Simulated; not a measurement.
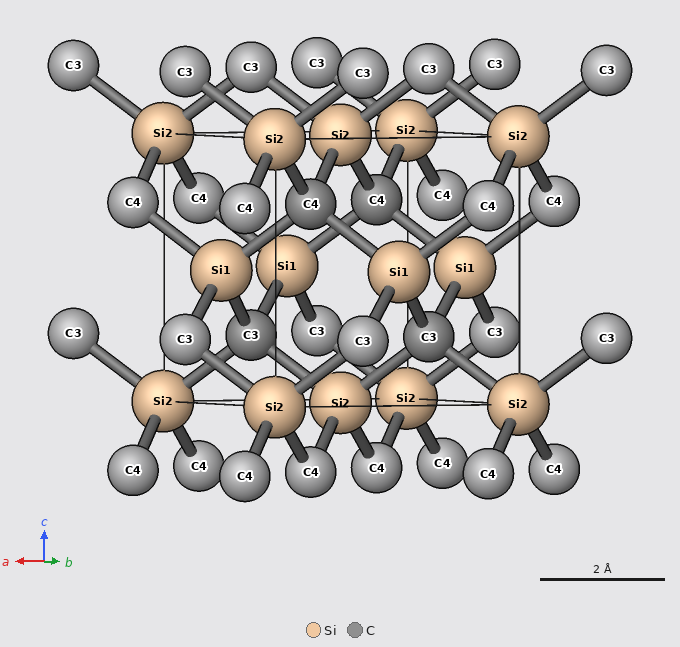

The input geometry (ball-and-stick view of the cell 2 times as large as that of the calculation, set on its symmetry axes, seen at an oblique angle; neighbours outside the cell are drawn fainter; atoms are numbered from 1 in the order of the input). Near neighbours in the crystal (not all of them lie inside the picture): Si has 4 C at 1.87 to 1.88 Å; C has 4 Si at 1.87 to 1.88 Å.

# Single-point calculation, with input and output: SiC

The run: single-point calculation of SiC (4 atoms in the cell). Method and program: DFT LDA, scalar-relativistic, plane waves, PAW, PAW set soft_1, no spin polarisation.

The structure derives from an entry of the Crystallography Open Database. Figures and captions count atoms from 1; the log counts them from 0 in places.

## Output
```
Warning: [file] the record states the generating functional pbe (its physics header spells it `PBE`), which answers neither for hamiltonian.xc's functional nor for the lda family's — results may be inconsistent (PPs are generated against a specific XC)
Warning: [file] the record states the generating functional pbe (its physics header spells it `PBE`), which answers neither for hamiltonian.xc's functional nor for the lda family's — results may be inconsistent (PPs are generated against a specific XC)
Engine: dft, x86_64-unknown-linux-gnu
Pseudopotentials: kind: paw
Pseudopotential: Si, paw, valence charge 4, recommended cutoff 420 eV (normal), [file]
Pseudopotential: C, paw, valence charge 4, recommended cutoff 420 eV (normal), [file]
Functional definition: SPW92
  exchange = slater_x
  correlation = pw_c
Crystal: 4 atoms, lattice volume = 40.558 Å³
Basis set: ecut = 520 eV, 1061 PW (Γ)
Bands: 12, of which v1, the nominal top of the filled ones, is band 8 counted from 1 (7 counted from 0)
Symmetry: 4 space group operations
Space group: C2221 (ITA 20), of the structure as read, at distance tolerance 3.4e-5 Å
k-points: 124 of 600 (time reversal used)
Non-local potential: Si, projectors of the file, l = 0: 2, l = 1: 2, l = 2: 1
Non-local potential: C, projectors of the file, l = 0: 2, l = 1: 2, l = 2: 1
PAW form: soft (Blöchl's): semilocal exchange-correlation on the pseudo side does not see the compensation charge
PAW frozen core: Si, regenerated for the run's functional, and the local potential with it (the file was generated under x = pbe(κ = 0.804, μ = 0.2195149727645171), c = pbe(β = 0.06672455060314922))
PAW frozen core: C, regenerated for the run's functional, and the local potential with it (the file was generated under x = pbe(κ = 0.804, μ = 0.2195149727645171), c = pbe(β = 0.06672455060314922))
PAW one-centre angular grid: Si, 110 points (default); XC on 64 Gauss nodes
PAW one-centre angular grid: C, 110 points (default); XC on 64 Gauss nodes
Initial density: superposition of atomic densities (chi_scale 0.1, normalization cell, long waves kept (reshape's long-wave potential 0.00 eV rms))
Initial wavefunctions: pseudopotential atomic-orbital guess
Functional: x = slater, c = lda
SCF iter   1: F=—  HF=-1707.557903 eV  |F-HF|=—  |Δ(HF+E_count)|=         —  Δρ=1.41e-1  dr2=9.76e0  ethr=3.10e-3  ⟨swp⟩=6.0  Hψ=10596  notcnv=0
preconditioner: auto → none  [insulator: Δε(μ)=3.330 eV  Ē_g=12.892 eV  σ=0.050 eV  W_gap=1.00  n_scr=6 (ndim 8)  ℏωp=23.3 eV  f_vac=0.000  D(μ)=0.00/eV (n_scr^D=0)  ε∞_Penn≈4.3]
SCF iter   2: F=—  HF=-1704.590711 eV  |F-HF|=—  |Δ(HF+E_count)|=    2.97e0  Δρ=5.03e-2  dr2=6.66e-1  ethr=3.10e-3  ⟨swp⟩=4.3  Hψ=4957  notcnv=0
SCF iter   3: F=—  HF=-1704.394300 eV  |F-HF|=—  |Δ(HF+E_count)|=   1.96e-1  Δρ=1.88e-2  dr2=7.41e-2  ethr=3.10e-3  ⟨swp⟩=2.6  Hψ=3453  notcnv=0
SCF iter   4: F=—  HF=-1704.377517 eV  |F-HF|=—  |Δ(HF+E_count)|=   1.68e-2  Δρ=1.48e-3  dr2=5.19e-4  ethr=4.63e-4  ⟨swp⟩=2.0  Hψ=2008  notcnv=0
SCF iter   5: F=—  HF=-1704.377669 eV  |F-HF|=—  |Δ(HF+E_count)|=   1.52e-4  Δρ=2.21e-4  dr2=9.71e-6  ethr=3.24e-6  ⟨swp⟩=2.2  Hψ=2458  notcnv=0
SCF iter   6: F=—  HF=-1704.377670 eV  |F-HF|=—  |Δ(HF+E_count)|=   4.07e-7  Δρ=4.46e-5  dr2=5.15e-7  ethr=6.07e-8  ⟨swp⟩=2.3  Hψ=2359  notcnv=0
SCF iter   7: F=-1704.377670 eV  HF=-1704.377670 eV  |F-HF|=5.89e-9  |Δ(HF+E_count)|=   9.69e-8  Δρ=6.38e-6  dr2=1.35e-8  ethr=6.25e-10  ⟨swp⟩=10.4  Hψ=12350  notcnv=0
SCF 1 converged in 7 iterations: F = -1704.377670 eV  dr2 = 1.35e-8
  greatest PAW one-centre occupation: 0.642 electrons in one spin orbital (limit 2), on the C atom at site 3 (counted from 0), in its partial waves of l = 0
SCF converged after 7 iterations
Free energy (F): -1704.377670 eV
Harris-Foulkes:  -1704.377670 eV  (|F-HF|=5.89e-9)
Internal energy: -1704.377670 eV  (E = F + TS)
E sigma→0 (E₀):  -1704.377670 eV
Fermi energy:    10.147931 eV
--- Per-component energies (eV) ---
  E_band       = 57.360549
  E_kinetic    = 268.512127
  E_local      = -191.324310  (includes V_loc(G=0)·N_el)
  E_nonlocal   = 94.862142
  E_hartree    = 62.541930
  E_xc         = -210.392171
  E_vxc        = -218.212198  (∫ρ·V_xc dr)
  E_paw        = -1155.325855  (= ΣΔE_a)
  E_vpaw       = -21.559785  (= ΣTr[D̂ρ^β])
  E_aug_tail   = 0.000021  (compensation charges beyond the density's cutoff)
  E_ewald      = -573.545881
  E_core_change = 0.294327  (= ΣΔE_core)
  E_smearing   = -0.000000  (= −TS)
  E_closure    = -0.000000  (closes the sum)
  Σ components = -1704.377670   (vs F -1704.377670, Δ=0.00e0)
--- Forces (eV/Å), atoms counted from 1 ---
  atom   1  Si     0.00000000     0.00000000     0.65856542
  atom   2  Si     0.00000000     0.00000000    -0.65856542
  atom   3  C      0.00000000     0.19191063     0.00000000
  atom   4  C      0.00000000    -0.19191063     0.00000000
  max |Σ_I F_I| component: 2.78e-17 eV/Å
--- Stress (GPa, compression-positive) ---
        0.124923       0.000000       0.000000
        0.000000      -0.069742       0.000000
        0.000000       0.000000      -0.186689
  P = ⅓ Tr σ = -0.0438 GPa (-0.438 kbar)
--- Band table (eV; the first three rows and the last of 124) ---
  k-point 0: bands = ["-5.9818", "-0.7853", "1.6196", "6.2687", "6.2776", "9.4934", "9.5008", "9.5088", "10.8019", "13.7669", "15.9521", "16.8388"]
  k-point 1: bands = ["-5.7972", "-1.7389", "2.7073", "6.4178", "6.4270", "8.9835", "9.1560", "9.1579", "11.1223", "13.9836", "16.1582", "16.5958"]
  k-point 2: bands = ["-5.2484", "-3.1448", "4.4756", "6.8493", "6.8640", "7.7607", "8.3814", "8.3832", "12.0822", "14.6556", "15.0384", "16.9275"]
  k-point 123: bands = ["-0.5304", "-0.5304", "2.4392", "2.4392", "4.3883", "4.3883", "4.7151", "4.7151", "14.6514", "14.6514", "18.9068", "18.9068"]
```

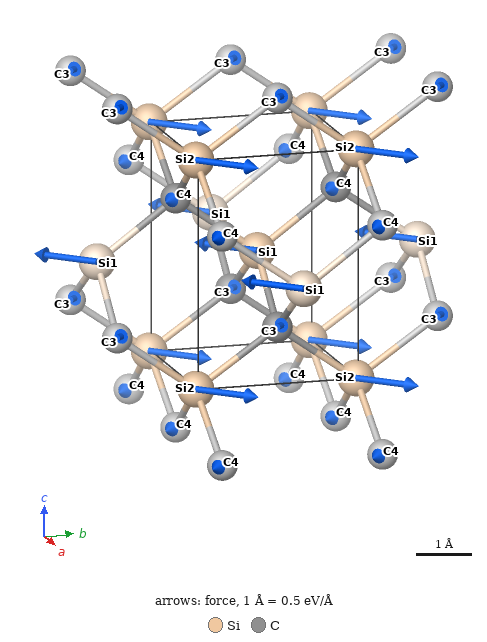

Forces on the atoms as blue arrows (ball-and-stick view of the cell of the calculation, seen slightly off an axis; neighbours outside the cell are drawn fainter; atoms are numbered from 1 in the order of the input). The largest act on Si1, Si2 (0.66 eV/Å). The geometry is not a stationary point of this energy.

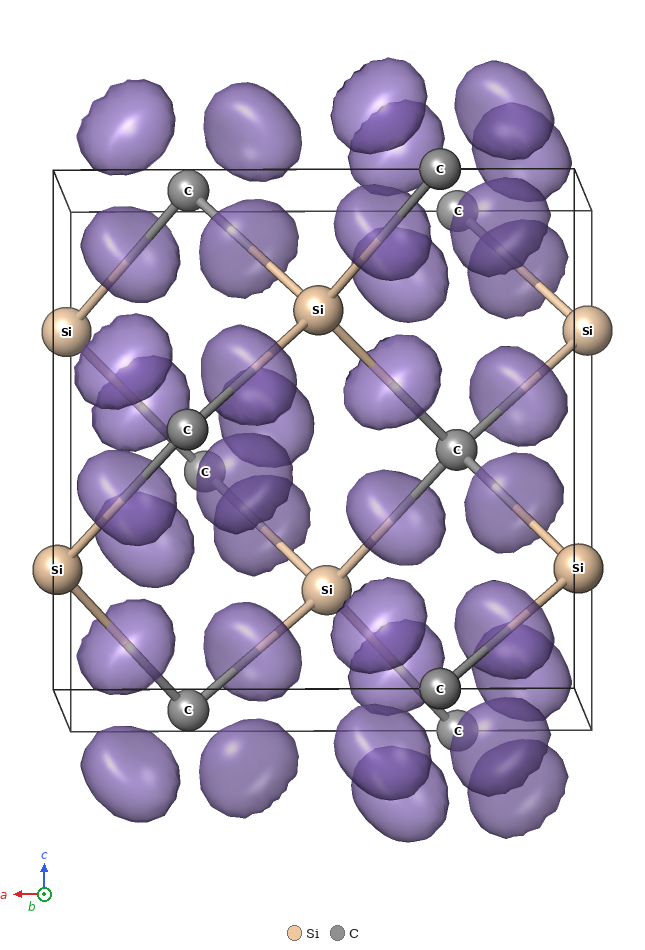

Isosurface of the ELF at 0.85 (purple), seen at an oblique angle. Only the valence region is drawn (cores and ρ < 0.01 e/Å³ removed). Sticks mark near contacts. The outline is the cell set on symmetry axes. Values along the shortest contacts: Si–C (1.87 Å): the ELF peaks at about 0.95 between the atoms, which marks a covalent bond. Core electrons are frozen (PAW), so the fields are smoothed inside the atomic spheres.

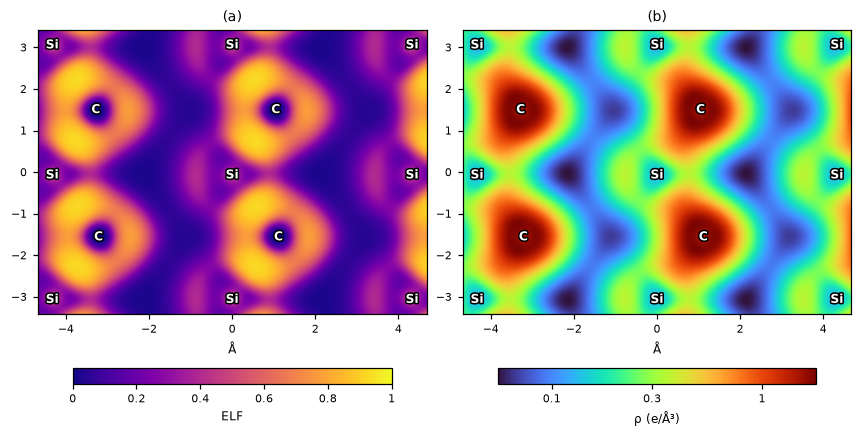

(a) ELF; (b) valence pseudo-density on the (011) plane of the conventional cell. Atoms in the plane: Si and C. Away from the nuclei the density in this plane falls to 0.06 e/Å³ at its lowest.

This output came from the following input.

## Input
```yaml
crystal:
  lattice:
    - [0.0, -2.1644105396, -2.1644105396]
    - [0.0, 2.1644105396, -2.1644105396]
    - [4.3288210792, 0.0, 0.0]
  atoms:
    - { symbol: Si, position: [0.5110884694, 0.5110884694, 0.5] }
    - { symbol: Si, position: [-0.0110884694, -0.0110884694, 0.0] }
    - { symbol: C, position: [0.0075067962, 0.4924932038, 0.25] }
    - { symbol: C, position: [0.4924932038, 0.0075067962, 0.75] }
basis:
  ecutwfc: 520.0
kpoints:
  mp_grid: { grid: [10, 10, 6] }
hamiltonian:
  xc: lda
  pseudopotentials: { kind: paw, paw: { folder: soft_1 } }
scf:
  occupations: { method: gaussian, width: 0.05 }
output:
  forces: true
  stress: true
  eigenvalues: true
  write_density: true
  write_potential: true
  elf: true
  volumetric_format: npy
```

Launch command:
```bash
dft run input.yaml --threads 1 --pin off --max-ram 2048MiB --backend cpu --events-out ev --progress --plain --runs-dir out
```

## Key numbers

- outcome: converged
- space group (tolerance 0.01 Å): C222₁ (20)
- electrons treated: 16
- free energy: −1704.3777 eV
- Fermi energy: 10.148 eV
- gap on the k-point mesh: 1.28 eV
- pressure: −0.04 GPa
- largest force (length of the vector): 0.659 eV/Å
- hardware: 1 thread of AMD EPYC (Zen 5), 64 GiB of memory available, shared host
- wall time: 3.3 s
- peak memory: 0.42 GiB

## Remarks

Warnings of the run: the PAW datasets were made with another functional.
